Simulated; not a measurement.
# The ZnS/ZnSe superlattice along [001]: levels across the interface, part 3 of 3

Wanted: how the levels line up in the ZnS/ZnSe superlattice along [001].

DFT, LDA, plane-wave PAW, default files, scalar-relativistic.

So far. Step 3 (Layer-resolved bands, DOS and potential): The largest force component on a free atom is 0.001 eV/Å, so the atoms are at rest for these settings too.

### 4. An end member: ZnS

System of this step: ZnS. It takes space group I-4m2 (No. 119, tetragonal). The conventional cell has a = 3.821 Å, b = 3.821 Å, c = 5.162 Å, α = 90.00°, β = 90.00°, γ = 90.00°. Zn has 4 S at 2.31 Å nearest. S has 4 Zn at 2.31 Å nearest. Farther neighbours and most contacts between anions are not listed.

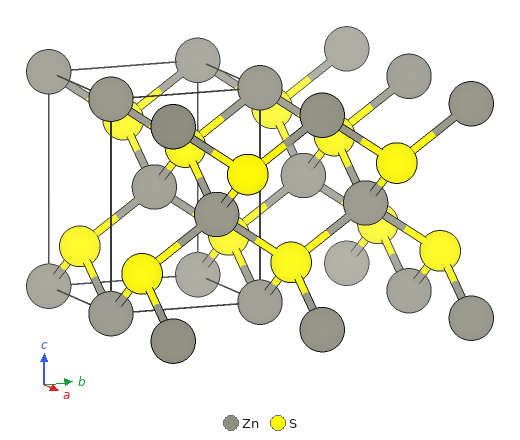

The cell of this step (zinc grey, sulfur yellow). 2×2×1 cells are drawn. Some periodic images of atoms are drawn too.

The pure end member fixes one end of the scale.

Contents of input.yaml:

```yaml
crystal:
  lattice:
    - [3.8212050455, 0.0, 0.0]
    - [0.0, 3.8212050455, 0.0]
    - [0.0, 0.0, 5.1616523017]
  atoms:
    - { symbol: Zn, position: [0.0, 0.0, 0.0] }
    - { symbol: S, position: [0.5, 0.0, 0.25] }
    - { symbol: Zn, position: [0.5, 0.5, 0.5] }
    - { symbol: S, position: [0.0, 0.5, 0.75] }
kpoints:
  mp_grid: { grid: [8, 8, 6] }
scf:
  occupations: { method: fermi_dirac, width: 0.02 }
  n_extra_bands: 8
hamiltonian:
  xc: lda
  pseudopotentials: { kind: paw }
output:
  forces: true
  stress: true
  write_potential: true
  volumetric_format: []
  dos:
    projected: true
    de: 0.05
    e_range: [-30, 12]
    nscf_kmesh: { grid: [12, 12, 10] }
```

The run is started by

```sh
$ dft run input.yaml --threads 3 --pin off --max-ram 8192MiB --backend cpu --events-out ev --progress --plain --runs-dir out
```

Numbers of over 12 decimals in the logs are rounded to 6 here.

The program printed:

```text
[...]
Crystal: 4 atoms, lattice volume = 75.368 Å³
Basis set: ecut = 420 eV, 1497 PW (Γ)
Bands: 26, of which v1, the nominal top of the filled ones, is band 18 counted from 1 (17 counted from 0)
Symmetry: 16 space group operations
[...]
k-points: 60 of 384 (time reversal used)
[...]
SCF iter   1: F=—  HF=-8234.872357 eV  |F-HF|=—  |Δ(HF+E_count)|=         —  Δρ=7.13e-3  dr2=3.48e-2  ethr=1.77e-3  ⟨swp⟩=6.7  Hψ=7868  notcnv=0  defer=2
[...]
SCF iter   7: F=-8234.860285 eV  HF=-8234.860285 eV  |F-HF|=7.55e-9  |Δ(HF+E_count)|=   2.63e-7  Δρ=5.34e-6  dr2=2.64e-8  ethr=2.78e-10  ⟨swp⟩=10.1  Hψ=11212  notcnv=0
SCF 1 converged in 7 iterations: F = -8234.860285 eV  dr2 = 2.64e-8
[...]
SCF converged after 7 iterations
Free energy (F): -8234.860285 eV
[...]
Internal energy: -8234.860285 eV  (E = F + TS)
E sigma→0 (E₀):  -8234.860285 eV
Fermi energy:    7.195621 eV
[...]
--- Stress (GPa, compression-positive) ---
       -1.901139       0.000000       0.000000
        0.000000      -1.901139      -0.000000
        0.000000      -0.000000       0.031683
  P = ⅓ Tr σ = -1.2569 GPa (-12.569 kbar)
--- Band table (eV; the first three rows and the last of 60) ---
  k-point 0: bands = [... 14 lower, 3.5356, 6.0635, 6.0635, 6.2188, 8.1725, 9.0481, 9.6847, 12.3161, ... 4 higher]
  k-point 1: bands = [... 14 lower, 3.6784, 5.5836, 5.8394, 5.8394, 8.8851, 9.1840, 9.8690, 11.9064, ... 4 higher]
  k-point 2: bands = [... 14 lower, 4.0760, 4.5549, 5.2945, 5.2945, 9.5842, 10.0095, 10.3327, 11.0578, ... 4 higher]
  k-point 59: bands = [... 14 lower, 3.0553, 3.0553, 3.2001, 3.2001, 11.8432, 11.8432, 12.4151, 12.4151, ... 4 higher]
```

The job ended after 13 s (3 threads of Intel Xeon at 2.80GHz (Skylake/Cascade Lake), shared host; peak memory 0.46 GiB).

Numbers from this step:

| Item | Value |
| --- | --- |
| free energy | -8234.8603 eV |
| Fermi energy | 7.196 eV |
| symmetry operations | 16 |
| pressure | -1.257 GPa |
| gap on the k-mesh | 1.954 eV |
| share of occupied states in no projected shell | 0.0114 of the occupied states in the window |

Maxima picked by a test of local sharpness, so broad peaks and shoulders can be missing; peaks within 0.45 eV of a curve's cut are left out. Valence peaks, by row:

```tsv
photon energy (eV)	binding energy (eV)	height (% of the maximum within 13 eV)	main shell	its share (%)
21.2	6.423	100	Zn 3d	82.61
21.2	5.023	30.46	S 3p	68.59
21.2	1.873	53.09	S 3p	94.76
40.8	12.42	4.644	S 3s	74.02
40.8	6.373	100	Zn 3d	98.49
150	6.373	100	Zn 3d	98.9
1487	12.42	12.62	S 3s	87.06
1487	6.373	100	Zn 3d	97.43
5415	12.47	67.26	S 3s	91.44
5415	6.373	100	Zn 3d	90.38
5415	5.023	28.46	Zn 4s	38.04
```

The planar mean, electrostatic potential oscillates, so the rows of the table below give means over windows of 1.43 Å about each position, cut where the curve ends. Its maxima inside the range that stand out by 2 % of the span (Å: eV): 0.6: -2.28, 2.0: -2.28, 3.2: -2.28, 4.6: -2.28. Its minima: 1.3: -3.09, 2.6: -3.27, 3.9: -3.09.

From the valence-band maximum. Table of planar mean, electrostatic potential by z; means over each step:

```tsv
z (Å)	planar mean, electrostatic potential (eV)
0.71	-2.79
2.15	-2.79
3.58	-2.74
5.01	-2.56
```

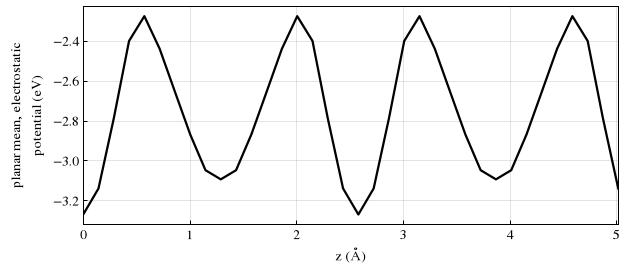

Planar mean, electrostatic potential, plotted against z.

The spectra weight each projected shell by its atomic cross section (Dirac–Hartree–Slater) and angular factor, for unpolarised light with the analyser at 54.7° from the beam. Broadening, on top of any smearing of the DOS itself: a Gaussian of 0.45 eV and a Lorentzian of 0.1 eV plus 0.08 times the binding energy (full widths), Fermi edge at 77 K. Curves are cut 10 eV under the photon energy, above any shell that the free atom's threshold puts out of reach, or at the lower edge of the window: 11.2 eV at 21.2 eV, 15.1 eV at 40.8 eV, 15.1 eV at 150 eV, 15.1 eV at 1486.7 eV and 15.1 eV at 5414.7 eV. Dipole terms alone, which is rough above 3 keV; no background, satellites or final-state effects.

Share of each shell in the spectrum's area (%), by photon energy:

```tsv
shell	21.2 eV	40.8 eV	150 eV	1486.7 eV	5414.7 eV
Zn 4s	0.1	0.4	0.2	2.1	10.5
Zn 3d	40.8	87.0	91.0	76.0	40.2
S 3s	0.0	4.4	2.2	12.5	39.8
S 3p	58.9	8.2	6.6	9.2	9.2
```

Cross sections used, in Mb an electron:

```tsv
shell	21.2 eV	40.8 eV	150 eV	1486.7 eV	5414.7 eV
Zn 4s	0.018	0.047	0.016	4.0e-4	2.8e-5
Zn 3d	0.39	0.76	0.51	0.0011	8.0e-6
S 3s	-	0.21	0.067	9.8e-4	4.3e-5
S 3p	1.1	0.14	0.071	2.5e-4	3.5e-6
```

### 5. An end member: ZnSe

System of this step: ZnSe. The structure is tetragonal, space group I-4m2 (No. 119). Conventional cell: a = 3.821 Å, b = 3.821 Å, c = 5.760 Å, α = 90.00°, β = 90.00°, γ = 90.00°. Nearest to Zn lie 4 Se at 2.39 Å. Nearest to Se lie 4 Zn at 2.39 Å. Farther neighbours and most contacts between anions are not listed.

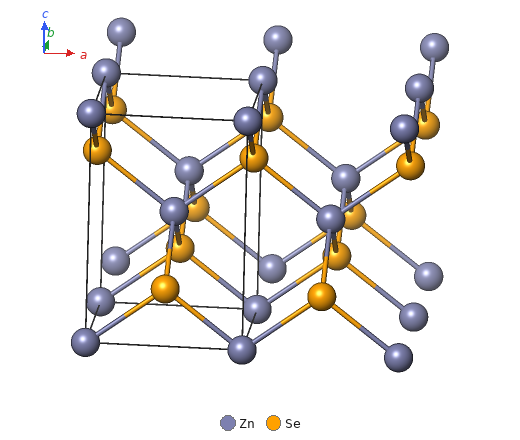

The cell of this step (zinc blue, selenium orange). 2×2×1 cells are drawn. Some periodic images of atoms are drawn too.

The pure end member fixes one end of the scale.

input.yaml, the sections that differ from step 4:

```yaml
crystal:
  lattice:
    - [3.8212050455, 0.0, 0.0]
    - [0.0, 3.8212050455, 0.0]
    - [0.0, 0.0, 5.7598572244]
  atoms:
    - { symbol: Zn, position: [0.0, 0.0, 0.0] }
    - { symbol: Se, position: [0.5, 0.0, 0.25] }
    - { symbol: Zn, position: [0.5, 0.5, 0.5] }
    - { symbol: Se, position: [0.0, 0.5, 0.75] }
output:
  forces: true
  stress: true
  write_potential: true
  volumetric_format: []
  dos:
    projected: true
    de: 0.05
    e_range: [-30, 12]
    nscf_kmesh: { grid: [12, 12, 8] }
# kpoints, scf, hamiltonian: as in step 4
```

The program printed:

```text
[...]
Crystal: 4 atoms, lattice volume = 84.103 Å³
Basis set: ecut = 420 eV, 1627 PW (Γ)
Bands: 36, of which v1, the nominal top of the filled ones, is band 28 counted from 1 (27 counted from 0)
Symmetry: 16 space group operations
[...]
k-points: 60 of 384 (time reversal used)
[...]
SCF iter   1: F=—  HF=-17261.663633 eV  |F-HF|=—  |Δ(HF+E_count)|=         —  Δρ=5.30e-3  dr2=1.23e-2  ethr=1.77e-3  ⟨swp⟩=6.4  Hψ=9578  notcnv=0
[...]
SCF iter   7: F=-17261.659173 eV  HF=-17261.659173 eV  |F-HF|=8.64e-8  |Δ(HF+E_count)|=   1.45e-7  Δρ=7.85e-6  dr2=5.50e-8  ethr=1.79e-10  ⟨swp⟩=13.3  Hψ=19709  notcnv=0
SCF 1 converged in 7 iterations: F = -17261.659173 eV  dr2 = 5.50e-8
  Residual-converged pass: ⟨swp⟩=1.0  Hψ=2400  notcnv=0  max |occ|·‖R‖ = 7.1e-9 eV (tolerance 1.0e-8 eV)  dr2=5.50e-8  dr2_onsite=8.86e-8  max |Δocc| = 2.4e-26
[...]
SCF converged after 7 iterations
Free energy (F): -17261.659173 eV
[...]
Internal energy: -17261.659173 eV  (E = F + TS)
E sigma→0 (E₀):  -17261.659173 eV
Fermi energy:    8.308592 eV
[...]
--- Stress (GPa, compression-positive) ---
        2.767409       0.000000       0.000000
        0.000000       2.767409      -0.000000
        0.000000      -0.000000       0.008022
  P = ⅓ Tr σ = 1.8476 GPa (18.476 kbar)
--- Band table (eV; the first three rows and the last of 60) ---
  k-point 0: bands = [... 24 lower, 5.3479, 7.3872, 7.6752, 7.6752, 8.9230, 10.4579, 11.3142, 13.2944, ... 4 higher]
  k-point 1: bands = [... 24 lower, 5.4694, 6.6006, 7.4517, 7.4517, 9.7508, 10.5755, 11.4207, 12.9536, ... 4 higher]
  k-point 2: bands = [... 24 lower, 5.8146, 5.8146, 6.9260, 6.9260, 10.9177, 10.9392, 11.6793, 12.2455, ... 4 higher]
  k-point 59: bands = [... 24 lower, 4.4122, 4.4122, 4.5517, 4.5517, 12.6312, 12.6312, 13.0012, 13.0012, ... 4 higher]
```

Wall time 15 s (3 threads); peak memory 0.52 GiB.

This step gave:

* free energy: -17261.6592 eV
* Fermi energy: 8.309 eV
* pressure: 1.848 GPa
* gap on the k-mesh: 1.248 eV
* share of occupied states in no projected shell: 0.0113 of the occupied states in the window

From the valence-band maximum. The planar mean, electrostatic potential by z:

```tsv
z (Å)	planar mean, electrostatic potential (eV)
0.00	-3.64
0.43	-2.53
0.86	-1.81
1.30	-1.48
1.73	-1.55
2.16	-2.06
2.59	-3.05
3.02	-3.48
3.46	-2.22
3.89	-1.62
4.32	-1.45
4.75	-1.62
5.18	-2.22
5.62	-3.48
```

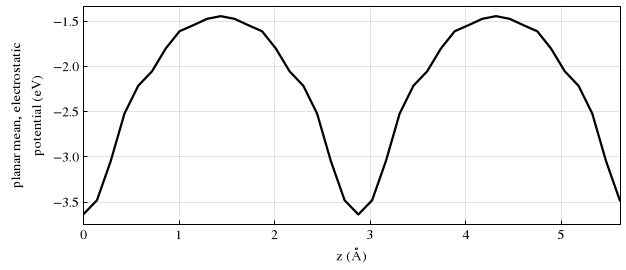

Planar mean, electrostatic potential against z.

Recipe: projected DOS times atomic cross section and asymmetry factor (linear light, 0° from the polarisation), occupied states only, Fermi edge at 77 K, a Lorentzian width of 0.1 eV growing by 0.03 eV per eV of binding energy, and a resolution of 0.45 eV. Curves are cut 10 eV under the photon energy, above any shell that the free atom's threshold puts out of reach, or at the lower edge of the window: 11.2 eV at 21.2 eV, 15.4 eV at 40.8 eV, 15.4 eV at 60 eV, 15.4 eV at 1486.7 eV and 15.4 eV at 5950 eV. Matrix elements of the solid and inelastic losses aren't modelled, nor non-dipole terms, which matter above 3 keV.

Share of each shell in the spectrum's area (%), by photon energy:

```tsv
shell	21.2 eV	40.8 eV	60 eV	1486.7 eV	5950 eV
Zn 4s	0.1	1.2	0.8	2.4	7.3
Zn 3d	11.7	74.6	92.9	57.3	11.5
Se 4s	0.0	4.6	4.3	15.9	51.7
Se 4p	88.0	19.5	2.0	24.2	29.4
```

Cross sections used, in Mb an electron:

```tsv
shell	21.2 eV	40.8 eV	60 eV	1486.7 eV	5950 eV
Zn 4s	0.018	0.047	0.040	4.0e-4	2.2e-5
Zn 3d	0.39	0.76	0.93	0.0011	5.4e-6
Se 4s	-	0.075	0.091	0.0011	6.6e-5
Se 4p	2.0	0.14	0.044	6.9e-4	1.9e-5
```

### 6. Results

```yaml
valence_top_of_znse_above_that_of_zns: +0.48 eV (mean potential over one period in the middle of each side, tied to the strained bulks)
gaps_of_the_strained_bulks: ZnS 1.95 eV, ZnSe 1.25 eV
```

The valence top of ZnSe above that of ZnS comes to +0.48 eV. Step by step: the mean potential in the middle of the ZnS side and of the ZnSe side, each less its bulk's mean potential counted from that bulk's valence top, puts the two valence tops at -0.32 and +0.16 eV on the superlattice's scale. A full set of core levels wasn't obtained in this session. At 21.2 eV the valence spectrum has its highest listed peaks within 10.8 eV at 1.1 eV (Se 4p), 1.5 eV (Se 4p), 2.2 eV (Se 4p), 2.7 eV (Se 4p) and 6.8 eV (mixed, Zn 3d leading). At 1486.7 eV the valence spectrum has its highest listed peaks within 13 eV at 6.5 eV (Zn 3d), 6.8 eV (Zn 3d) and 12.6 eV (mixed, Se 4s leading). The shell named is the one with most of the intensity, cross sections included, not always the one with most states there. In the main run, from 1486.7 eV towards hard X-rays the Se 4s share grows by 24 points, as its cross section falls more slowly with photon energy than those of the shells it gains on. Semilocal functionals put filled localised shells such as Zn 3d too near the top of the filled states. The offset carries the semilocal error of both valence tops and lacks spin–orbit coupling, and each side is only a few planes thick. Semilocal gaps are too small as a rule.

[Logs are printed without paths, hosts, clocks, repeated set-up lines and the standing remarks that a program may print on its own settings, such as how far it seeks lower states.]

[Hosts, paths, dates, database ids (printed as entryN), source tags and the programs' standing remarks are cut or masked in the printed files.]

[Maps of the electrostatic potential energy from the program leave out the sawtooth potential of an applied field or a dipole correction, so their vacuum need not be flat; work functions include it.]
